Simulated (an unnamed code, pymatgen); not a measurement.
# The cell of CuRh₂S₄ by five functionals, against the measured one

Cuprorhodsite (CuRh₂S₄) (space group Fd3̄m, No. 227), a = 9.791 Å, as measured (doi:10.1016/0022-4596(81)90390-X). The cell and the atoms were relaxed at zero pressure with five functionals in the unnamed code.

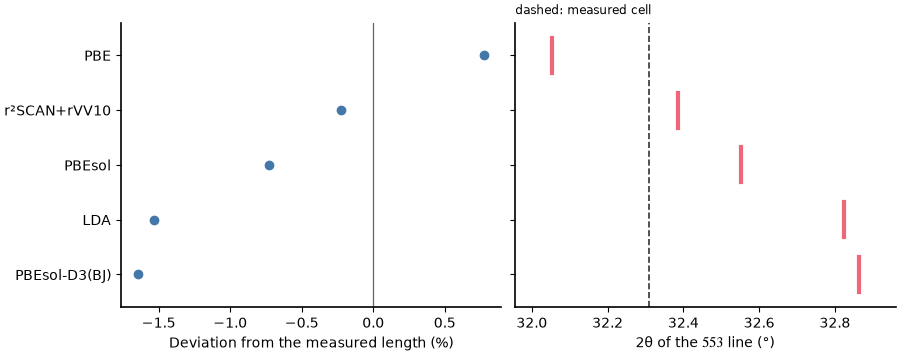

r²SCAN+rVV10 comes closest to the measured volume (−0.7 %); PBEsol-D3(BJ) gives the smallest cell (−4.8 %) and PBE the largest (+2.3 %). LDA, PBEsol and PBE follow in their usual order: LDA binds most strongly, PBE least. The dispersion correction in PBEsol-D3(BJ) makes the cell's volume 2.7 % smaller than with PBEsol alone. In a powder pattern that matters: with Mo Kα₁ radiation (0.7093 Å) the (553) line stands at 32.31° for the measured cell and between 32.05° and 32.86° for the computed ones, a smaller cell giving the larger angle. The computed cells leave out thermal expansion and zero-point motion, which usually make a real cell slightly larger; the temperature of the measurement isn't recorded.

```
   functional  a (Å)  volume (%)
     measured  9.791            
PBEsol-D3(BJ)  9.630        −4.8
          LDA  9.641        −4.5
       PBEsol  9.720        −2.2
 r²SCAN+rVV10  9.769        −0.7
          PBE  9.867        +2.3
```

What the underlying runs cost (CuRh2S4), all on 4 threads of Arm Neoverse V2, shared host:

| program | run | level | atoms | k-mesh | cutoff | wall time |
| --- | --- | --- | --- | --- | --- | --- |
| pymatgen | X-ray powder pattern | – | – | – | – | 2 s |
| unnamed code | cell relaxation | PBEsol, spin-polarised | 14 | 5×5×5 | 420 eV | 46 s |
| unnamed code | cell relaxation | PBEsol-D3(BJ), spin-polarised | 14 | 5×5×5 | 420 eV | 41 s |
| unnamed code | cell relaxation | r2SCAN+rVV10, spin-polarised | 14 | 5×5×5 | 500 eV | 2.1 min |
| unnamed code | cell relaxation | LDA, spin-polarised | 14 | 5×5×5 | 420 eV | 42 s |
| unnamed code | cell relaxation | PBE, spin-polarised | 14 | 5×5×5 | 420 eV | 41 s |
